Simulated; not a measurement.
# CH7BOSi: single points with varied inputs

Aim: run CH7BOSi under a spread of inputs, and see what each costs and gives.

Computed with an electronic-structure code, Gaussian basis. Level: the settings change from run to run.

## (1) The geometry

The structure was relaxed beforehand with PBE0-D4 in a triple-zeta def2 set.

11 atoms, charge 0, spin multiplicity 1.

Atoms are counted from 1 here; the program's logs count them from 0.

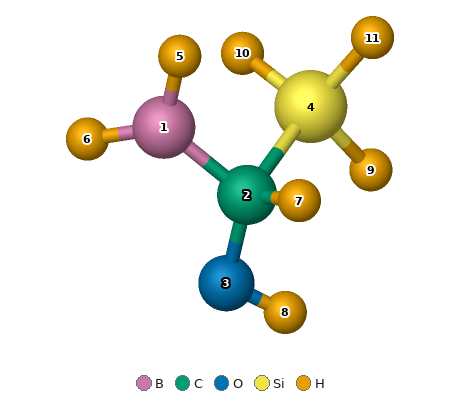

The geometry (boron pink, carbon teal, oxygen blue, silicon yellow, hydrogen amber); atoms are numbered from 1 in the order of the file.

As a file:

```
atom    x (Å)    y (Å)    z (Å)
  B1  -0.6561   1.2941   0.3959
  C2   0.2544   0.1328   0.7382
  O3  -0.2297  -0.8240   1.6507
 Si4   0.2572  -0.5625  -1.0866
  H5  -0.1998   2.1738  -0.2796
  H6  -1.8165   1.2816   0.6770
  H7   1.3106   0.3953   0.8920
  H8   0.3349  -1.6011   1.6255
  H9   0.5697  -2.0084  -0.9269
 H10  -1.0621  -0.4369  -1.7598
 H11   1.3028   0.0983  -1.9057
```

## (2) wB97X/def2-mTZVP

Set apart from the defaults: a grid of angular degree 23, the search for lower states set to full.

File in.yaml:

```yaml
crystal:
  periodic: [false, false, false]
  atoms:
    - {symbol: B, position_ang: [-0.656145, 1.294119, 0.395913]}
    - {symbol: C, position_ang: [0.254389, 0.132755, 0.738165]}
    - {symbol: O, position_ang: [-0.229701, -0.824020, 1.650744]}
    - {symbol: Si, position_ang: [0.257199, -0.562474, -1.086628]}
    - {symbol: H, position_ang: [-0.199799, 2.173840, -0.279556]}
    - {symbol: H, position_ang: [-1.816464, 1.281629, 0.676955]}
    - {symbol: H, position_ang: [1.310643, 0.395267, 0.892040]}
    - {symbol: H, position_ang: [0.334928, -1.601076, 1.625523]}
    - {symbol: H, position_ang: [0.569729, -2.008367, -0.926930]}
    - {symbol: H, position_ang: [-1.062083, -0.436947, -1.759751]}
    - {symbol: H, position_ang: [1.302803, 0.098273, -1.905673]}
basis:
  gaussian: {orbitals: def2-mTZVP, final_grid: {core_spheres: 8, valence_spheres: 7, degree: 23}}
hamiltonian: {xc: {name: wB97X}}
scf: {lower_state_search: full}
```

Started as:

```console
> dft run in.yaml --threads 2 --pin off --events-out ev --progress --plain --max-ram 4352MiB
```

Output:

```text
Functional definition: wB97X
  name "wB97X"
  cite "Chai & Head-Gordon, J. Chem. Phys. 128, 084106 (2008) doi:10.1063/1.2834918"
  cite "Becke, J. Chem. Phys. 107, 8554 (1997) doi:10.1063/1.475007"
  parameter omega = 0.3/bohr
  parameter cx = 0.157706
  parameter cx1 = 0.726479
  parameter cx2 = 1.04760
  parameter cx3 = -5.70635
  parameter cx4 = 13.2794
  parameter css1 = -4.33879
  parameter css2 = 18.2308
  parameter css3 = -31.7430
  parameter css4 = 17.2901
  parameter cos1 = 2.37031
  parameter cos2 = -11.3995
  parameter cos3 = 6.58405
  parameter cos4 = -3.78132
  # The coefficients of nought are those of the uniform gas.
  exchange = spin_sum(e_x_unif_sr(omega)*poly(b97_u_x, 1 - cx, cx1, cx2, cx3, cx4)) + cx*exact_x_sr(omega)
      + exact_x_lr(omega)
  correlation = spin_sum(e_c_pw_same_spin*poly(b97_u_same, 1, css1, css2, css3, css4))
      + integral(e_c_pw_opposite_spin*poly(b97_u_opposite, 1, cos1, cos2, cos3, cos4))
1041 factors; their error is unknown
329 factors; integrals over basis functions are off by at most 1.4e-5 eV
mean field evaluation 1: about -11747.3101 eV, gradient 4.3e1 eV
mean field evaluation 2: about -11747.8088 eV, gradient 4.4e1 eV
mean field evaluation 4: about -11750.9750 eV, gradient 2.0e0 eV
mean field evaluation 8: about -11750.9853 eV, gradient 1.0e-1 eV
mean field evaluation 16: about -11751.0033 eV, gradient 7.7e-5 eV
mean field -11751.00329854 eV, -431.8414061051 hartree, gradient 1.1e-5 eV, S^2 0.000000; 0 other end points of the search recorded, 0 dependent functions left out
reference -11751.00326434 eV, -431.8414048484 hartree; 20, 20 occupied and 85, 85 virtual orbitals, 1041 factors
Total energy: -11751.00326434 eV, -431.8414048484 hartree
```

Wall time 1.7 s (2 threads of Arm Neoverse V1, shared host).

## (3) B2GP-PLYP/aug-pcseg-2

This run has charge +1, multiplicity 2, coordinates scaled by 1.12, finite nuclei, relativity set to none.

File in.yaml:

```yaml
crystal:
  periodic: [false, false, false]
  atoms:
    - {symbol: B, position_ang: [-0.734883, 1.449414, 0.443422]}
    - {symbol: C, position_ang: [0.284916, 0.148685, 0.826744]}
    - {symbol: O, position_ang: [-0.257265, -0.922903, 1.848834]}
    - {symbol: Si, position_ang: [0.288063, -0.629971, -1.217024]}
    - {symbol: H, position_ang: [-0.223775, 2.434701, -0.313103]}
    - {symbol: H, position_ang: [-2.034440, 1.435425, 0.758189]}
    - {symbol: H, position_ang: [1.467921, 0.442699, 0.999085]}
    - {symbol: H, position_ang: [0.375120, -1.793205, 1.820586]}
    - {symbol: H, position_ang: [0.638096, -2.249371, -1.038162]}
    - {symbol: H, position_ang: [-1.189533, -0.489380, -1.970921]}
    - {symbol: H, position_ang: [1.459140, 0.110066, -2.134354]}
basis:
  gaussian: {orbitals: aug-pcseg-2, nuclear_model: gaussian}
total_charge: 1
magnetization: {spin_polarized: true, initial_magnetization: 1}
hamiltonian: {xc: {name: B2GP-PLYP}, pseudopotentials: {relativity: none}}
output: {forces: true}
```

The command is unchanged.

Output, cut to the lines that bear on the results:

```text
Functional definition: B2GP-PLYP
  name "B2GP-PLYP"
  cite "Karton, Tarnopolsky, Lamère, Schatz & Martin, J. Phys. Chem. A 112, 12868 (2008) doi:10.1021/jp801805p"
  cite "Becke, Phys. Rev. A 38, 3098 (1988) doi:10.1103/PhysRevA.38.3098"
  cite "Lee, Yang & Parr, Phys. Rev. B 37, 785 (1988) doi:10.1103/PhysRevB.37.785"
[...]
2117 factors; integrals over basis functions are off by at most 8.2e-4 eV
[...]
mean field -11724.58471182 eV, -430.8705409504 hartree, gradient 5.4e-6 eV, S^2 0.768675; 4 other end points of the search recorded, 0 dependent functions left out
8 core orbitals not correlated: weight in the atoms' cores, before any rotation towards them, 1.000 or more for the frozen orbitals, at most 0.000 for the correlated occupied ones
reference -11724.58486401 eV, -430.8705465434 hartree; 12, 11 occupied and 329, 330 virtual orbitals, 2117 factors
[...]
Atom 1 at     0.284916     0.148685     0.826744 Å, force     0.729184    -3.249307     6.558363 eV/Å
Atom 2 at    -0.257265    -0.922903     1.848834 Å, force     4.044900     1.464000    -5.316667 eV/Å
Atom 3 at     0.288063    -0.629971    -1.217024 Å, force    -0.138342    -1.807412    -4.229703 eV/Å
Atom 4 at    -0.223775     2.434701    -0.313103 Å, force    -0.810708    -2.204128     1.770052 eV/Å
Atom 5 at    -2.034440     1.435425     0.758189 Å, force     2.976838    -0.220440    -0.227217 eV/Å
Atom 6 at     1.467921     0.442699     0.999085 Å, force    -2.874135    -1.158893    -0.780262 eV/Å
Atom 7 at     0.375120    -1.793205     1.820586 Å, force    -1.971808     3.712137     0.233336 eV/Å
Atom 8 at     0.638096    -2.249371    -1.038162 Å, force    -0.463906     2.599829     0.408934 eV/Å
Atom 9 at    -1.189533    -0.489380    -1.970921 Å, force     1.984692     0.172588     1.656953 eV/Å
Atom 10 at     1.459140     0.110066    -2.134354 Å, force    -1.624947    -0.693132     1.889516 eV/Å
Dipole moment:     0.447412     0.220538    -0.725470 e Å
```

Wall time 3.7 min (2 threads of Arm Neoverse V1, shared host); peak memory 2.1 GiB.

Largest force 7.355 eV/Å, ⟨S²⟩ 0.769.

## (4) RPBE/cc-pVDZ

This run has multiplicity 3, relativity set to scalar, the search for lower states set to off.

File in.yaml:

```yaml
crystal:
  periodic: [false, false, false]
  atoms:
    - {symbol: B, position_ang: [-0.656145, 1.294119, 0.395913]}
    - {symbol: C, position_ang: [0.254389, 0.132755, 0.738165]}
    - {symbol: O, position_ang: [-0.229701, -0.824020, 1.650744]}
    - {symbol: Si, position_ang: [0.257199, -0.562474, -1.086628]}
    - {symbol: H, position_ang: [-0.199799, 2.173840, -0.279556]}
    - {symbol: H, position_ang: [-1.816464, 1.281629, 0.676955]}
    - {symbol: H, position_ang: [1.310643, 0.395267, 0.892040]}
    - {symbol: H, position_ang: [0.334928, -1.601076, 1.625523]}
    - {symbol: H, position_ang: [0.569729, -2.008367, -0.926930]}
    - {symbol: H, position_ang: [-1.062083, -0.436947, -1.759751]}
    - {symbol: H, position_ang: [1.302803, 0.098273, -1.905673]}
basis:
  gaussian: {orbitals: cc-pVDZ}
magnetization: {spin_polarized: true, initial_magnetization: 2}
hamiltonian: {xc: {name: RPBE}, pseudopotentials: {relativity: scalar}}
scf: {lower_state_search: off}
output: {forces: true}
```

The command is unchanged.

Output, cut to the lines that bear on the results:

```text
Functional definition: RPBE
  name "RPBE"
  cite "Hammer, Hansen & Nørskov, Phys. Rev. B 59, 7413 (1999) doi:10.1103/PhysRevB.59.7413"
  cite "Perdew, Burke & Ernzerhof, Phys. Rev. Lett. 77, 3865 (1996) doi:10.1103/PhysRevLett.77.3865"
[...]
1113 factors; their error is unknown
[...]
mean field -11762.44315416 eV, -432.2618130452 hartree, gradient 4.1e-6 eV, S^2 2.004429; 0 other end points of the search recorded, 0 dependent functions left out
[...]
reference -11762.44319127 eV, -432.2618144087 hartree; 21, 19 occupied and 74, 76 virtual orbitals, 1113 factors
Total energy: -11762.44319127 eV, -432.2618144087 hartree
Relativity: scalar
Atom 0 at    -0.656145     1.294119     0.395913 Å, force    -1.083475     2.630486    -1.277559 eV/Å
Atom 1 at     0.254389     0.132755     0.738165 Å, force     1.125615    -2.341756     1.549840 eV/Å
Atom 2 at    -0.229701    -0.824020     1.650744 Å, force    -1.026837     0.842316    -0.761219 eV/Å
Atom 3 at     0.257199    -0.562474    -1.086628 Å, force    -0.797322     0.458714    -0.716431 eV/Å
Atom 4 at    -0.199799     2.173840    -0.279556 Å, force     0.128817     0.411884    -0.153280 eV/Å
Atom 5 at    -1.816464     1.281629     0.676955 Å, force    -0.710411    -0.234457     0.478069 eV/Å
Atom 6 at     1.310643     0.395267     0.892040 Å, force     0.826380    -0.163863     0.372431 eV/Å
Atom 7 at     0.334928    -1.601076     1.625523 Å, force     1.099619    -0.721006     0.501221 eV/Å
Atom 8 at     0.569729    -2.008367    -0.926930 Å, force     0.380664    -1.035703    -0.025741 eV/Å
Atom 9 at    -1.062083    -0.436947    -1.759751 Å, force    -0.319371    -0.122467    -0.001586 eV/Å
Atom 10 at     1.302803     0.098273    -1.905673 Å, force     0.376320     0.275852     0.034255 eV/Å
Dipole moment:     0.538935    -0.787531     0.034081 e Å
Checks for a lower state left out: stability, starts, cluster_reference, orbital_swaps, neighbouring_geometries, increment
```

It took 1.9 s on 2 threads of Arm Neoverse V1, shared host.

Largest force 3.119 eV/Å, dipole 4.59 D, ⟨S²⟩ 2.004.

## (5) RPBE/def2-mTZVP

This run has relativity set to none.

in.yaml: that of step 4 with these lines changed.

```diff
@@ -15,6 +15,4 @@
 basis:
-  gaussian: {orbitals: cc-pVDZ}
-magnetization: {spin_polarized: true, initial_magnetization: 2}
-hamiltonian: {xc: {name: RPBE}, pseudopotentials: {relativity: scalar}}
-scf: {lower_state_search: off}
+  gaussian: {orbitals: def2-mTZVP}
+hamiltonian: {xc: {name: RPBE}, pseudopotentials: {relativity: none}}
 output: {forces: true}
```

Launched as before.

Output, cut to the lines that bear on the results:

```text
Functional definition: RPBE
  name "RPBE"
  cite "Hammer, Hansen & Nørskov, Phys. Rev. B 59, 7413 (1999) doi:10.1103/PhysRevB.59.7413"
  cite "Perdew, Burke & Ernzerhof, Phys. Rev. Lett. 77, 3865 (1996) doi:10.1103/PhysRevLett.77.3865"
[...]
1032 factors; their error is unknown
[...]
mean field -11751.41396702 eV, -431.8564978937 hartree, gradient 1.5e-5 eV, S^2 0.000000; 0 other end points of the search recorded, 0 dependent functions left out
[...]
reference -11751.41401376 eV, -431.8564996113 hartree; 20, 20 occupied and 85, 85 virtual orbitals, 1032 factors
Total energy: -11751.41401376 eV, -431.8564996113 hartree
Atom 0 at    -0.656145     1.294119     0.395913 Å, force    -0.125374     0.248510    -0.079814 eV/Å
Atom 1 at     0.254389     0.132755     0.738165 Å, force     0.242318     0.294021    -0.050708 eV/Å
Atom 2 at    -0.229701    -0.824020     1.650744 Å, force    -0.746563     0.006692     0.645182 eV/Å
Atom 3 at     0.257199    -0.562474    -1.086628 Å, force    -0.036414    -0.012344    -0.263327 eV/Å
Atom 4 at    -0.199799     2.173840    -0.279556 Å, force     0.034748     0.150546    -0.061835 eV/Å
Atom 5 at    -1.816464     1.281629     0.676955 Å, force    -0.166914     0.013691     0.034018 eV/Å
Atom 6 at     1.310643     0.395267     0.892040 Å, force     0.307530     0.077156     0.069734 eV/Å
Atom 7 at     0.334928    -1.601076     1.625523 Å, force     0.460754    -0.611034     0.008244 eV/Å
Atom 8 at     0.569729    -2.008367    -0.926930 Å, force     0.054969    -0.239463     0.005301 eV/Å
Atom 9 at    -1.062083    -0.436947    -1.759751 Å, force    -0.204102    -0.017430    -0.140567 eV/Å
Atom 10 at     1.302803     0.098273    -1.905673 Å, force     0.179048     0.089654    -0.166229 eV/Å
Dipole moment:     0.372199    -0.219115    -0.106287 e Å
```

Wall time 1.8 s (2 threads of Arm Neoverse V1, shared host).

Largest force 0.987 eV/Å, dipole 2.14 D.

[end of part 1 of 2]
